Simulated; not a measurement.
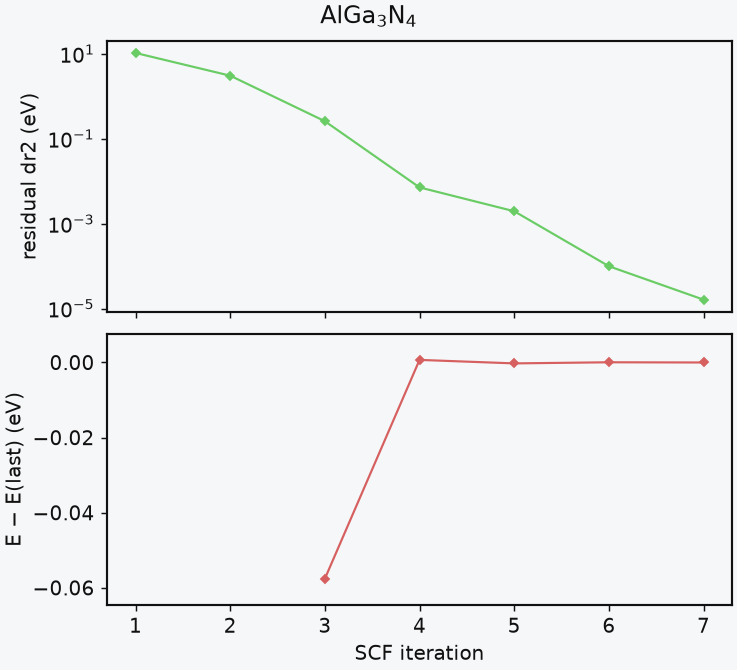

The plot shows the SCF iterations of a calculation: density residual dr2, Harris–Foulkes energy less its last value. The first two energies lie far off the scale and aren't drawn.

AlGa₃N₄ (8 atoms in the cell), run with an electronic-structure code.

```
crystal:
  lattice:
    - [5.1423512025, 0.0, 0.0001215039]
    - [0.0, 3.1649848011, 0.0]
    - [-0.0035856884, 0.0, 5.478494138]
  atoms:
    - { symbol: Al, position: [0.0006034235, 0.5, 0.6673576246] }
    - { symbol: Ga, position: [0.4991167026, 0.5, 0.3349195796] }
    - { symbol: Ga, position: [0.499027384, 0.0, 0.8315570006] }
    - { symbol: Ga, position: [0.9998617813, 0.0, 0.1661805284] }
    - { symbol: "N", position: [0.1513166829, 0.5, 0.3188967562] }
    - { symbol: "N", position: [0.149293909, 0.0, 0.8051754004] }
    - { symbol: "N", position: [0.6520915685, 0.0, 0.145015628] }
    - { symbol: "N", position: [0.6628802754, 0.5, 0.6460958466] }
basis:
  ecutwfc: 420
kpoints:
  mp_grid: { grid: [6, 8, 6] }
hamiltonian:
  xc: pbesol
  pseudopotentials: { kind: paw_fr }
scf:
  occupations: { method: gaussian, width: 0.05 }
output:
  forces: true
  eigenvalues: true
  stress: true
magnetization:
  noncollinear: true
  spin_orbit: true
```

Launched with:
```bash
dft run input.yaml --threads 2 --pin off --max-ram 5120MiB --backend cpu --events-out ev --progress --plain --runs-dir out
```

> Was self-consistency reached?

It did not finish: the time limit cut it off after 7 iterations. The residual is still falling at the last step (down to 1.6 × 10⁻⁵).

> What is the residual at the start and at the end?

It starts near 10 and ends near 2 × 10⁻⁵ eV.

Cost: the run behind this (8 atoms in its input) was stopped at its time limit after 79 s of wall time on 2 threads of Intel Xeon at 2.5 GHz (Skylake/Cascade Lake), with a peak memory of 1.4 GiB. The host was shared, so the time is rough. The program was a development build.
